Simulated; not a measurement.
# VOF₂: electron bands by spin

VOF₂ in the orthorhombic space group Imm2, with a = 3.017 Å, b = 9.363 Å and c = 3.709 Å. Calculated with the PBEsol+U functional (a plane-wave cutoff of 420 eV and 8 × 8 × 10 k-points). The cell of 4 atoms carries a moment of 1.00 μB. Zero is the Fermi level, the same for both spins.

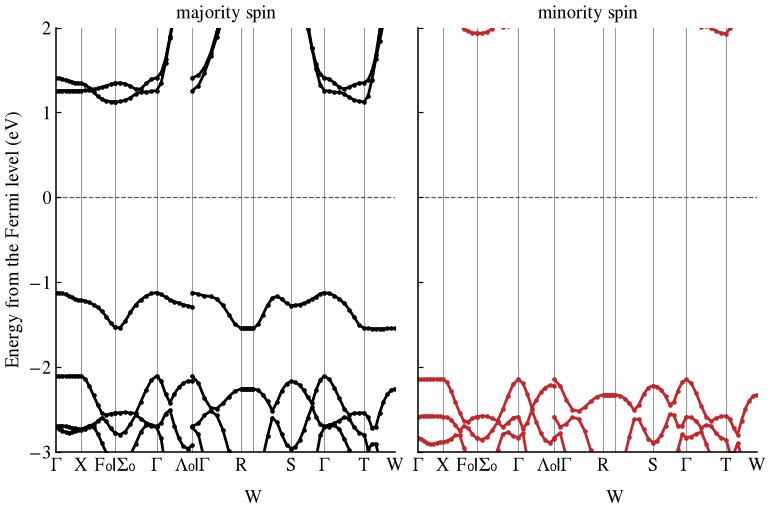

The majority spin has a gap of 2.25 eV at the Fermi level on these lines, from −1.12 to 1.12 eV. The minority spin has a gap of 4.07 eV at the Fermi level on these lines, from −2.14 to 1.93 eV. The bands are those of this one magnetic state; whether another order of the moments lies lower isn't tested here. The run says nothing on whether this crystal structure is the stable one.

Measured cost of the runs behind these results (PBEsol+U, spin-polarised, VOF2, 4 atoms, k-mesh 8×8×10, cutoff 420 eV), all on 2 threads of Arm Neoverse V1, shared host:

| run | dense mesh | wall time |
| --- | --- | --- |
| cell relaxation | – | 9.9 min |
| SCF, dense-mesh levels and bands, from a saved state | 12×12×12 | 97 s |
